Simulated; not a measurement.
## C (Fd-3m): C_i (10-fold void), q = +2

Wanted: the geometry of C_i (10-fold void) at charge +2 in C (Fd-3m), and the states that it brings. We take a cell of 128 host atoms with 1 C put in.

Method: plane-wave PAW DFT, PBEsol; relaxation and single points of a defect supercell at fixed charge in a uniform background.

## (1) The starting structure

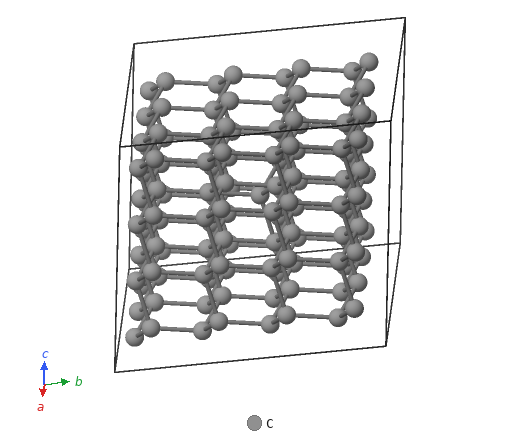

The starting structure, seen slightly off an axis (carbon grey).

The cell holds 129 atoms: 129 C. Cell: a = 10.052 Å, b = 10.052 Å, c = 10.052 Å, α = 60.0°, β = 60.0°, γ = 60.0°. It derives from C (space group Fd-3m). Nearest the centre at fractional (0.188, 0.688, 0.688): C129 at 0.00 Å, C63 at 1.54 Å, C31 at 1.54 Å, C61 at 1.54 Å, C55 at 1.54 Å, C56 at 1.78 Å, C62 at 1.78 Å, C32 at 1.78 Å. The cell carries charge +2.

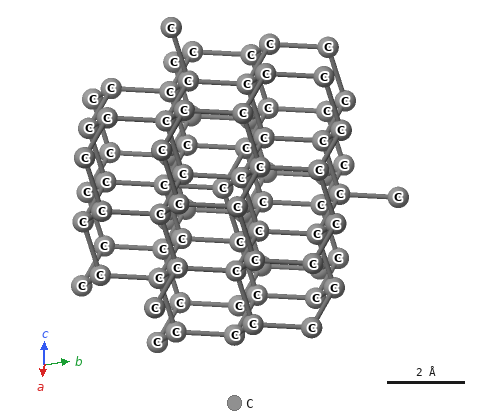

The atoms within 5 Å of the centre.

Screening for the image-charge correction: ε∞ = 5.87, ε0 = 5.87, from a response run on this crystal (DFPT, PBEsol) at that run's own cell.

The cell's shortest repeat is 10.1 Å.

## (2) Geometry, PBEsol

Each atom starts 0.05 Å or so off its site in a random direction: a symmetric start keeps its symmetry, and would miss off-centre moves and Jahn–Teller distortions. Forces are taken at one point at (¼, ¼, ¼). The cell holds 2 electrons fewer than the neutral one, with a uniform background that keeps it neutral on the whole.

File qp2.relax/input.yaml:

```yaml
crystal:
  lattice:
    - [0.0, 7.107606, 7.107606]
    - [7.107606, 0.0, 7.107606]
    - [7.107606, 7.107606, 0.0]
  atoms:
    - { symbol: C, position: [0.0, 0.0, 0.0] }
    - { symbol: C, position: [0.0625, 0.0625, 0.0625] }
[... 2 atom lines left out ...]
    - { symbol: C, position: [0.0, 0.0, 0.5] }
    - { symbol: C, position: [0.0625, 0.0625, 0.5625] }
    - { symbol: C, position: [0.0, 0.0, 0.75] }
[... 9 atom lines left out ...]
    - { symbol: C, position: [0.0, 0.5, 0.0] }
    - { symbol: C, position: [0.0625, 0.5625, 0.0625] }
[... 3 atom lines left out ...]
    - { symbol: C, position: [0.0625, 0.5625, 0.5625] }
    - { symbol: C, position: [0.0, 0.5, 0.75] }
    - { symbol: C, position: [0.0625, 0.5625, 0.8125] }
    - { symbol: C, position: [0.0, 0.75, 0.0] }
[... 3 atom lines left out ...]
    - { symbol: C, position: [0.0, 0.75, 0.5] }
    - { symbol: C, position: [0.0625, 0.8125, 0.5625] }
    - { symbol: C, position: [0.0, 0.75, 0.75] }
    - { symbol: C, position: [0.0625, 0.8125, 0.8125] }
[... 2 atom lines left out ...]
    - { symbol: C, position: [0.25, 0.0, 0.25] }
[... 1 atom line left out ...]
    - { symbol: C, position: [0.25, 0.0, 0.5] }
[... 1 atom line left out ...]
    - { symbol: C, position: [0.25, 0.0, 0.75] }
[... 1 atom line left out ...]
    - { symbol: C, position: [0.25, 0.25, 0.0] }
[... 5 atom lines left out ...]
    - { symbol: C, position: [0.25, 0.25, 0.75] }
    - { symbol: C, position: [0.3125, 0.3125, 0.8125] }
    - { symbol: C, position: [0.25, 0.5, 0.0] }
    - { symbol: C, position: [0.3125, 0.5625, 0.0625] }
[... 2 atom lines left out ...]
    - { symbol: C, position: [0.25, 0.5, 0.5] }
    - { symbol: C, position: [0.3125, 0.5625, 0.5625] }
    - { symbol: C, position: [0.25, 0.5, 0.75] }
    - { symbol: C, position: [0.3125, 0.5625, 0.8125] }
    - { symbol: C, position: [0.25, 0.75, 0.0] }
[... 1 atom line left out ...]
    - { symbol: C, position: [0.25, 0.75, 0.25] }
    - { symbol: C, position: [0.3125, 0.8125, 0.3125] }
    - { symbol: C, position: [0.25, 0.75, 0.5] }
    - { symbol: C, position: [0.3125, 0.8125, 0.5625] }
    - { symbol: C, position: [0.25, 0.75, 0.75] }
    - { symbol: C, position: [0.3125, 0.8125, 0.8125] }
[... 14 atom lines left out ...]
    - { symbol: C, position: [0.5, 0.25, 0.75] }
[... 5 atom lines left out ...]
    - { symbol: C, position: [0.5, 0.5, 0.5] }
    - { symbol: C, position: [0.5625, 0.5625, 0.5625] }
    - { symbol: C, position: [0.5, 0.5, 0.75] }
[... 3 atom lines left out ...]
    - { symbol: C, position: [0.5, 0.75, 0.25] }
[... 1 atom line left out ...]
    - { symbol: C, position: [0.5, 0.75, 0.5] }
[... 1 atom line left out ...]
    - { symbol: C, position: [0.5, 0.75, 0.75] }
[... 7 atom lines left out ...]
    - { symbol: C, position: [0.75, 0.0, 0.75] }
[... 10 atom lines left out ...]
    - { symbol: C, position: [0.8125, 0.5625, 0.0625] }
[... 6 atom lines left out ...]
    - { symbol: C, position: [0.75, 0.75, 0.0] }
[... 5 atom lines left out ...]
    - { symbol: C, position: [0.75, 0.75, 0.75] }
    - { symbol: C, position: [0.8125, 0.8125, 0.8125] }
    - { symbol: C, position: [0.1875, 0.6875, 0.6875] }
  host:
    repeats: [4, 4, 4]
    atoms:
      - { symbol: C, position: [0.0, 0.0, 0.0] }
      - { symbol: C, position: [0.25, 0.25, 0.25] }
total_charge: 2
basis:
  ecutwfc: 420
  xc_grid: 2
hamiltonian:
  xc: pbesol
kpoints:
  mp_grid: { grid: [1, 1, 1], shift: [0.25, 0.25, 0.25] }
scf:
  occupations: { method: fixed }
  max_iter: 80
output:
  forces: true
  charged_corrections:
    epsilon: 5.87
    static_epsilon: 5.87
    defect_position: [0.1875, 0.6875, 0.6875]
relax:
  f_tol: 0.02
  max_steps: 80
  random_displacement: { amplitude: 0.05, seed: 6623 }
checkpoint:
  write: "../qp2.relax.run"
  compress: false
  write_wavefunctions: true
  write_every: 100000
```

Run with:

```console
> dft run input.yaml --threads 8 --pin off --max-ram 22609MiB --backend cpu --events-out ev --progress --plain --runs-dir out
```

Numbers of over 12 decimals in the logs are rounded to 6 here.

What it wrote:

```text
[... repeated set-up lines and file paths are left out, and long positions are rounded to six places ...]
Engine: dft, aarch64-unknown-linux-gnu
Pseudopotentials: kind: paw
Pseudopotential: C, paw, valence charge 4, recommended cutoff 420 eV (normal), C.paw
Functional definition: PBEsol
  exchange = pbesol_x
  correlation = pbesol_c
Crystal: 129 atoms, lattice volume = 718.125 Å³
Basis set: ecut = 420 eV, 14163 PW (Γ), exchange–correlation on 144×144×144 points (8 copies of the dense FFT grid, shifted against one another)
Bands: 386, of which v1, the nominal top of the filled ones, is band 257 counted from 1 (256 counted from 0)
Symmetry: 1 space group operations
k-points: 1
Non-local potential: C, projectors of the file, l = 0: 2, l = 1: 2, l = 2: 1
PAW form: soft (Blöchl's): semilocal exchange-correlation on the pseudo side does not see the compensation charge
PAW frozen core: C, regenerated for the run's functional, and the local potential with it (the file was generated under x = pbe(κ = 0.804, μ = 0.219515), c = pbe(β = 0.066725))
PAW one-centre angular grid: C, 110 points (default); XC on 64 Gauss nodes
Initial density: superposition of atomic densities (neutral atoms scaled as one to the charged cell's electrons: chi_scale 0, normalization atom), corrected by the library's trained network
Initial wavefunctions: pseudopotential atomic-orbital guess
Functional: x = pbesol(κ = 0.804, μ = 0.123457), c = pbesol(β = 0.046)
SCF iter   1: F=—  HF=-31818.713279 eV  |F-HF|=—  |Δ(HF+E_count)|=         —  Δρ=8.71e-3  dr2=7.03e-1  ethr=1.77e-3  ⟨swp⟩=5.0  Hψ=1307  notcnv=0  defer=126
preconditioner: auto → Resta (q_TF=auto, 2.580 Å⁻¹)  ε∞=4.4  [insulator: Δε(μ)=1.973 eV  Ē_g=17.012 eV  n_scr=180 (ndim 8)  ℏωp=31.4 eV  f_vac=0.000  ε∞_Penn≈4.4]
SCF iter   2: F=—  HF=-31818.570863 eV  |F-HF|=—  |Δ(HF+E_count)|=   1.42e-1  Δρ=3.85e-3  dr2=9.54e-2  ethr=1.37e-4  ⟨swp⟩=4.0  Hψ=656  notcnv=0  defer=127
SCF iter   3: F=—  HF=-31818.551599 eV  |F-HF|=—  |Δ(HF+E_count)|=   1.93e-2  Δρ=1.25e-3  dr2=8.42e-3  ethr=1.86e-5  ⟨swp⟩=2.0  Hψ=522  notcnv=0  defer=127
SCF iter   4: F=—  HF=-31818.549325 eV  |F-HF|=—  |Δ(HF+E_count)|=   2.27e-3  Δρ=2.77e-4  dr2=5.66e-4  ethr=1.64e-6  ⟨swp⟩=3.0  Hψ=645  notcnv=0  defer=127
SCF iter   5: F=—  HF=-31818.549301 eV  |F-HF|=—  |Δ(HF+E_count)|=   2.40e-5  Δρ=8.71e-5  dr2=4.91e-5  ethr=1.10e-7  ⟨swp⟩=2.0  Hψ=419  notcnv=0  defer=127
SCF iter   6: F=-31818.549308 eV  HF=-31818.549308 eV  |F-HF|=2.90e-7  |Δ(HF+E_count)|=   6.94e-6  Δρ=2.37e-5  dr2=3.08e-6  ethr=1.95e-9  ⟨swp⟩=4.0  Hψ=950  notcnv=0
SCF 1 converged in 6 iterations: F = -31818.549308 eV  dr2 = 3.08e-6
  greatest PAW one-centre occupation: 0.841 electrons in one spin orbital (limit 2), on the C atom at site 128 (counted from 0), in its partial waves of l = 0
relax step   1: F+E_penalty+E_count = -31818.54930752 eV  Δ(F+E_penalty+E_count) = +0.000e0 eV  max|allowed force component| = 6.975e0 eV/Å  Δτ_max = 0.0000 Å  (6 SCF iters, dr2 threshold 1.00e-5 eV, accepted)
[... the SCF cycles and remarks between the steps are left out from here to the last step ...]
relax step   2: F+E_penalty+E_count = -31825.78105283 eV  Δ(F+E_penalty+E_count) = -7.232e0 eV  max|allowed force component| = 3.673e0 eV/Å  Δτ_max = 0.0776 Å  (5 SCF iters, dr2 threshold 1.00e-4 eV, accepted)
relax step   3: F+E_penalty+E_count = -31827.49540931 eV  Δ(F+E_penalty+E_count) = -1.714e0 eV  max|allowed force component| = 9.588e-1 eV/Å  Δτ_max = 0.2000 Å  (5 SCF iters, dr2 threshold 1.00e-4 eV, accepted)
relax step   4: F+E_penalty+E_count = -31828.17300633 eV  Δ(F+E_penalty+E_count) = -6.776e-1 eV  max|allowed force component| = 3.060e0 eV/Å  Δτ_max = 0.2000 Å  (5 SCF iters, dr2 threshold 6.26e-5 eV, accepted)
relax step   5: F+E_penalty+E_count = -31829.05055877 eV  Δ(F+E_penalty+E_count) = -8.776e-1 eV  max|allowed force component| = 3.456e0 eV/Å  Δτ_max = 0.1964 Å  (5 SCF iters, dr2 threshold 1.00e-4 eV, accepted)
relax step   6: F+E_penalty+E_count = -31829.87912299 eV  Δ(F+E_penalty+E_count) = -8.286e-1 eV  max|allowed force component| = 2.366e0 eV/Å  Δτ_max = 0.1948 Å  (5 SCF iters, dr2 threshold 1.00e-4 eV, accepted)
relax step   7: F+E_penalty+E_count = -31830.19137997 eV  Δ(F+E_penalty+E_count) = -3.123e-1 eV  max|allowed force component| = 1.550e0 eV/Å  Δτ_max = 0.0818 Å  (5 SCF iters, dr2 threshold 1.00e-4 eV, accepted)
relax step   8: F+E_penalty+E_count = -31830.84447737 eV  Δ(F+E_penalty+E_count) = -6.531e-1 eV  max|allowed force component| = 3.922e0 eV/Å  Δτ_max = 0.2000 Å  (6 SCF iters, dr2 threshold 1.00e-4 eV, accepted)
relax step   9: F+E_penalty+E_count = -31831.76372566 eV  Δ(F+E_penalty+E_count) = -9.192e-1 eV  max|allowed force component| = 2.517e0 eV/Å  Δτ_max = 0.2000 Å  (6 SCF iters, dr2 threshold 1.00e-4 eV, accepted)
relax step  10: F+E_penalty+E_count = -31832.44545874 eV  Δ(F+E_penalty+E_count) = -6.817e-1 eV  max|allowed force component| = 1.394e0 eV/Å  Δτ_max = 0.2000 Å  (6 SCF iters, dr2 threshold 1.00e-4 eV, accepted)
relax step  11: F+E_penalty+E_count = -31833.04357550 eV  Δ(F+E_penalty+E_count) = -5.981e-1 eV  max|allowed force component| = 7.299e-1 eV/Å  Δτ_max = 0.2000 Å  (6 SCF iters, dr2 threshold 1.00e-4 eV, accepted)
relax step  12: F+E_penalty+E_count = -31832.48232467 eV  Δ(F+E_penalty+E_count) = +5.613e-1 eV  max|allowed force component| = 3.785e0 eV/Å  Δτ_max = 0.1904 Å  (6 SCF iters, dr2 threshold 1.00e-4 eV, rejected (line search))
relax step  13: F+E_penalty+E_count = -31833.17439379 eV  Δ(F+E_penalty+E_count) = -1.308e-1 eV  max|allowed force component| = 2.977e-1 eV/Å  Δτ_max = 0.0476 Å  (8 SCF iters, accepted)
relax step  14: F+E_penalty+E_count = -31833.18116760 eV  Δ(F+E_penalty+E_count) = -6.774e-3 eV  max|allowed force component| = 1.747e-1 eV/Å  Δτ_max = 0.0261 Å  (5 SCF iters, dr2 threshold 1.48e-5 eV, accepted)
relax step  15: F+E_penalty+E_count = -31833.18123237 eV  Δ(F+E_penalty+E_count) = -6.477e-5 eV  max|allowed force component| = 1.689e-1 eV/Å  Δτ_max = 0.0169 Å  (5 SCF iters, dr2 threshold 5.08e-6 eV, accepted)
relax step  16: F+E_penalty+E_count = -31833.18447791 eV  Δ(F+E_penalty+E_count) = -3.246e-3 eV  max|allowed force component| = 3.175e-2 eV/Å  Δτ_max = 0.0078 Å  (4 SCF iters, dr2 threshold 9.81e-6 eV, accepted)
SCF iter   1: F=—  HF=-31833.185314 eV  |F-HF|=—  |Δ(HF+E_count)|=         —  Δρ=1.35e-4  dr2=9.98e-5  ethr=1.63e-7  ⟨swp⟩=4.0  Hψ=729  notcnv=0  defer=127
SCF iter   2: F=—  HF=-31833.184514 eV  |F-HF|=—  |Δ(HF+E_count)|=   8.00e-4  Δρ=6.19e-5  dr2=1.50e-5  ethr=1.94e-8  ⟨swp⟩=2.0  Hψ=439  notcnv=0  defer=120
SCF iter   3: F=—  HF=-31833.184509 eV  |F-HF|=—  |Δ(HF+E_count)|=   4.35e-6  Δρ=1.58e-5  dr2=2.65e-6  ethr=2.93e-9  ⟨swp⟩=2.0  Hψ=468  notcnv=0  defer=120
SCF iter   4: F=—  HF=-31833.184509 eV  |F-HF|=—  |Δ(HF+E_count)|=   3.53e-7  Δρ=6.17e-6  dr2=3.17e-7  ethr=5.16e-10  ⟨swp⟩=2.0  Hψ=523  notcnv=0  defer=120
SCF iter   5: F=-31833.184509 eV  HF=-31833.184509 eV  |F-HF|=5.77e-9  |Δ(HF+E_count)|=   4.14e-8  Δρ=1.73e-6  dr2=1.78e-8  ethr=1.95e-11  ⟨swp⟩=4.0  Hψ=949  notcnv=0
SCF 17 converged in 5 iterations: F = -31833.184509 eV  dr2 = 1.78e-8
relax step  17: F+E_penalty+E_count = -31833.18450884 eV  Δ(F+E_penalty+E_count) = -3.093e-5 eV  max|allowed force component| = 1.558e-2 eV/Å  Δτ_max = 0.0009 Å  (5 SCF iters, accepted)
NSCF: frozen V_eff on 1 k-points
the band table was solved once a step of the walk had ended and its energy, with any forces and stress, was formed, with the checks that follow a solve (1789 applications of the Hamiltonian). They found nothing against the state; [...]
SCF converged after 5 iterations
Free energy (F): -31833.184509 eV
Harris-Foulkes:  -31833.184509 eV  (|F-HF|=5.77e-9)
Internal energy: -31833.184509 eV  (E = F + TS)
E sigma→0 (E₀):  -31833.184509 eV
Fermi energy:    13.414509 eV
--- Per-component energies (eV) ---
  E_band       = 2307.035321
  E_kinetic    = 11913.384111
  E_local      = -7814.766726  (includes V_loc(G=0)·N_el)
  E_nonlocal   = 3452.545177
  E_hartree    = 1700.391784
  E_xc         = -6233.891791
  E_vxc        = -7762.049188  (∫ρ·V_xc dr)
  E_paw        = -12304.345379  (= ΣΔE_a)
  E_vpaw       = -882.862526  (= ΣTr[D̂ρ^β])
  E_aug_tail   = 0.001117  (compensation charges beyond the density's cutoff)
  E_ewald      = -22549.224767
  E_core_change = 2.721965  (= ΣΔE_core)
  E_smearing   = -0.000000  (= −TS)
  E_closure    = 0.000000  (closes the sum)
  E_deformation_potential = 43.944979  (in the stress; not in F)
  Σ components = -31833.184509   (vs F -31833.184509, Δ=0.00e0)
--- Forces (eV/Å), atoms counted from 1 ---
  atom   1  C     -0.00017282    -0.00135364     0.00024310
  atom   2  C     -0.00001025    -0.00031786     0.00090884
  [... 21 atoms left out ...]
  atom  24  C     -0.00035582    -0.00273190     0.00046707
  [... 5 atoms left out ...]
  atom  30  C      0.00085546     0.00337804    -0.00271015
  atom  31  C     -0.00137117     0.00343374     0.00139606
  atom  32  C     -0.00776928     0.00532837     0.00019659
  [... 22 atoms left out ...]
  atom  55  C     -0.00943997    -0.00748297    -0.00831122
  atom  56  C     -0.00199225     0.01202442     0.00324889
  [... 4 atoms left out ...]
  atom  61  C      0.00477438     0.00743495    -0.00440308
  atom  62  C      0.00584989     0.00282955    -0.00240644
  atom  63  C     -0.01182422     0.00214518    -0.00574168
  [... 65 atoms left out ...]
  atom 129  C      0.01557998    -0.01395826     0.00848426
  max |Σ_I F_I| component: 4.72e-5 eV/Å
--- Charged-cell corrections in eV (Makov–Payne, q = +2.000 e, ε = 5.870) ---
  F (periodic)     = -31833.184509  (uncorrected; the corrections below are reported, never added to it)
  E_corr1          = +1.582401  (monopole, q²α_M/2εL)
  F Makov-Payne    = -31831.602108  (F + E_corr1; no measured alignment; for a localised charge, not one spread in a band: unchecked)
  no potential alignment in this run, which stands beside a crystal: run the host's input off dft write-host-input, and read the two finished runs by dft place-levels (neither reads a slab, a wire or a sheet, whose cell leaves a vacuum)
--- Band table (eV) ---
  k-point 0: bands = ["-8.5224", "-7.5188", "-6.9794", "-6.7437", [... 378 left out ...] "24.4778", "24.5526", "24.5545", "24.5871"]
--- Relaxed structure (17 steps of the walk, 16 accepted, 0 SCFs on fresh bases) ---
  F+E_penalty+E_count = -31833.18450884 eV   max|allowed force component| = 1.558e-2 eV/Å
  atoms:
    - { symbol: C, position: [0.000330, 0.000492, -0.001735] }
    - { symbol: C, position: [0.062574, 0.063461, 0.060576] }
    [... 21 atoms left out ...]
    - { symbol: C, position: [0.051623, 0.567312, 0.809460] }
    [... 5 atoms left out ...]
    - { symbol: C, position: [0.059746, 0.815939, 0.558477] }
    - { symbol: C, position: [-0.006460, 0.755007, 0.746576] }
    - { symbol: C, position: [0.051318, 0.822641, 0.808993] }
    [... 22 atoms left out ...]
    - { symbol: C, position: [0.237776, 0.505949, 0.736551] }
    - { symbol: C, position: [0.357852, 0.517575, 0.856579] }
    [... 4 atoms left out ...]
    - { symbol: C, position: [0.247829, 0.755006, 0.492277] }
    - { symbol: C, position: [0.310236, 0.822615, 0.550083] }
    - { symbol: C, position: [0.236575, 0.771822, 0.735376] }
    [... 65 atoms left out ...]
    - { symbol: C, position: [0.266830, 0.610010, 0.765546] }
```

Run time: 2.1 min. Hardware: 8 threads of Arm Neoverse V2, shared host; peak memory 1.9 GiB; 15 min of CPU time.

The steps of the relaxation:

```csv
step,energy less that of the first step (eV),largest force component (eV/Å)
1,0.0000,6.9753
2,-7.2317,3.6732
3,-8.9461,0.9588
4,-9.6237,3.0603
5,-10.5013,3.4559
6,-11.3298,2.3659
7,-11.6421,1.5498
8,-12.2952,3.9225
9,-13.2144,2.5169
10,-13.8962,1.3938
11,-14.4943,0.7299
12,-13.9330,3.7850
13,-14.6251,0.2977
14,-14.6319,0.1747
15,-14.6319,0.1689
16,-14.6352,0.0318
17,-14.6352,0.0156
```

Relaxation step 12 was tried and not accepted.

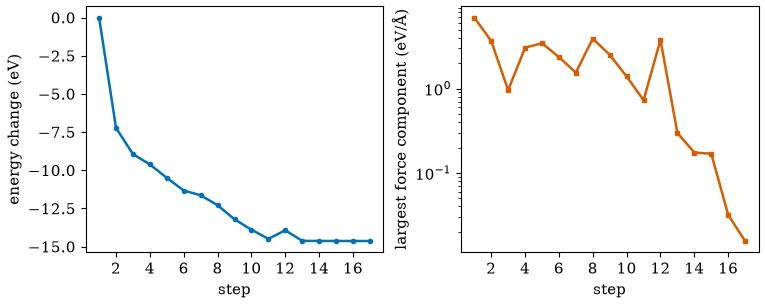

Energy and largest force along the relaxation.

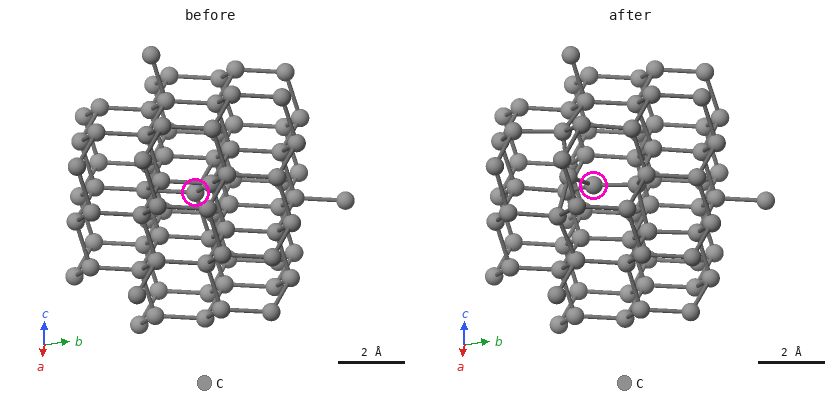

Before and after: the atoms that start within 5 Å of the centre. C129, which moves most, is ringed if it is among them.

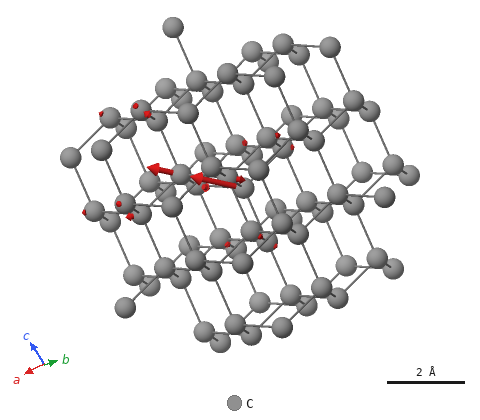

Displacements in the relaxation from the typed sites near the centre, exaggerated, the mean shift taken out; the longest in the cell stands for 1.12 Å.

The atoms that moved most (Å, from the sites as typed, ahead of the random displacement, the mean shift of all atoms taken out):

```csv
atom,dx,dy,dz,length
C129,0.008,1.117,0.009,1.118
C56,-0.002,0.635,-0.001,0.635
C63,0.055,-0.200,0.055,0.215
C55,-0.049,-0.184,-0.049,0.196
C87,-0.056,0.168,0.045,0.182
C49,0.045,0.168,-0.055,0.182
C32,0.051,-0.106,-0.012,0.118
C62,-0.012,-0.105,0.051,0.118
```

The largest force component ends at 0.0156 eV/Å, within the tolerance of 0.02 eV/Å. The energy fell by 14.64 eV, counted from the randomly displaced start.

Neighbours of C129 at the end:

```csv
atom,distance (Å)
C56,1.294
C63,1.391
C55,1.400
C49,2.169
C87,2.169
C62,2.192
C32,2.193
C54,2.200
C24,2.201
```

Among the bonds that opened: C56–C55 1.54 to 2.16 Å; C56–C63 1.54 to 2.18 Å.

Among the atoms that came to bonding distance: C56–C129 1.29 Å (from 1.78).

(Part 1 of 2 ends here.)

[Logs are printed without paths, hosts, clocks, repeated set-up lines and the standing remarks that a program may print on its own settings, such as how far it seeks lower states.]

[Hosts, paths, dates, database ids (printed as entryN), source tags and the programs' standing remarks are cut or masked in the printed files.]

[A defect's name tells the site on which it was built; relaxed atoms can leave that site.]

[For some hosts the program warned that the k-mesh of the response run may be too coarse for force constants and the static dielectric constant; such warnings are not shown here.]
